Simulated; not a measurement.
Consider SrCd.

```
CELL_PARAMETERS angstrom
0.00000 0.00000 3.90305
0.00000 4.05917 0.00000
-4.05917 0.00000 0.00000
ATOMIC_POSITIONS crystal
Sr 0.50000 0.50000 0.52665
Cd 0.00000 0.00000 0.97923
```

Space group Pmm2; changed on purpose from its base cell (mode 4 frozen in at -0.104 Å, equal normal strain along x and y +0.0400); not relaxed (largest force 0.3 eV/Å).

The calculation used an electronic-structure code, DFT LDA, scalar-relativistic, plane waves, PAW.

Question: Predict the valence pseudo-density and electron localisation function between the atoms.

Answer: Sr–Cd (3.36 Å): ρ is about 0.1 e/Å³ halfway; the ELF is about 0.15 at the midpoint (no localised pair shows between them).
Sr–Cd (3.59 Å): ρ at the midpoint is about 0.08 e/Å³; the ELF is about 0.20 at the midpoint (no shared electron pair shows on this line).

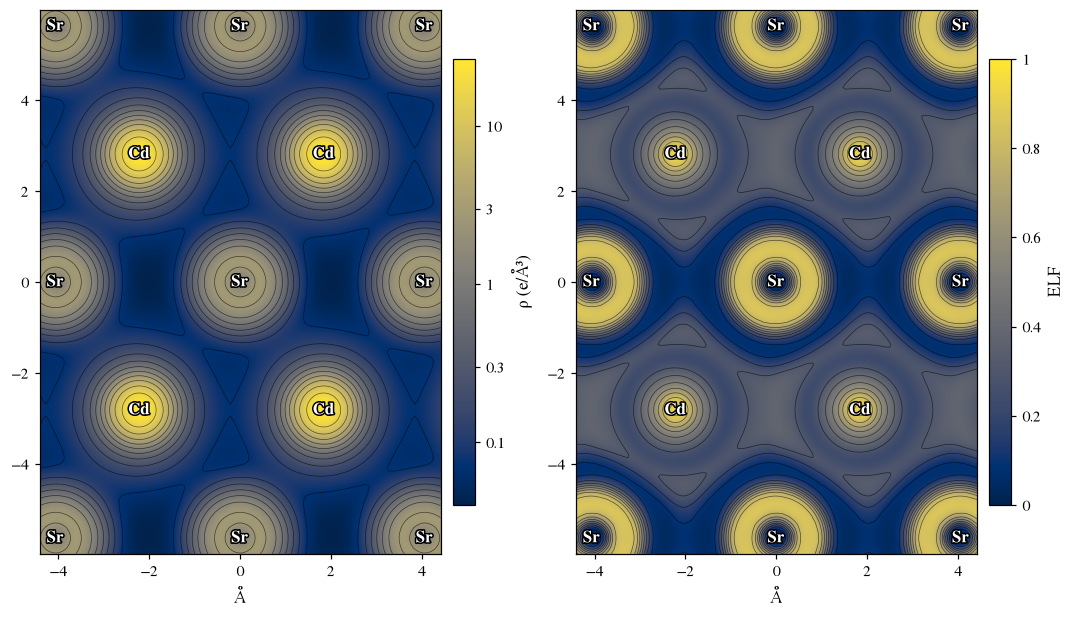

Computed valence pseudo-density and electron localisation function on the (11̄0) plane of the conventional cell, in this order. 

Core electrons are frozen (PAW), and the valence fields are smoothed inside the atomic spheres.

The LDA single point behind this (2 atoms in its input) needed 14 s on one thread of AMD EPYC 9R45 (Zen 5), with a peak memory of 0.66 GiB. The command was `dft run input.yaml --threads 1 --pin off --max-ram 2048MiB --backend cpu --events-out ev --progress --plain --runs-dir out`. The host was shared, and the program was a development build.
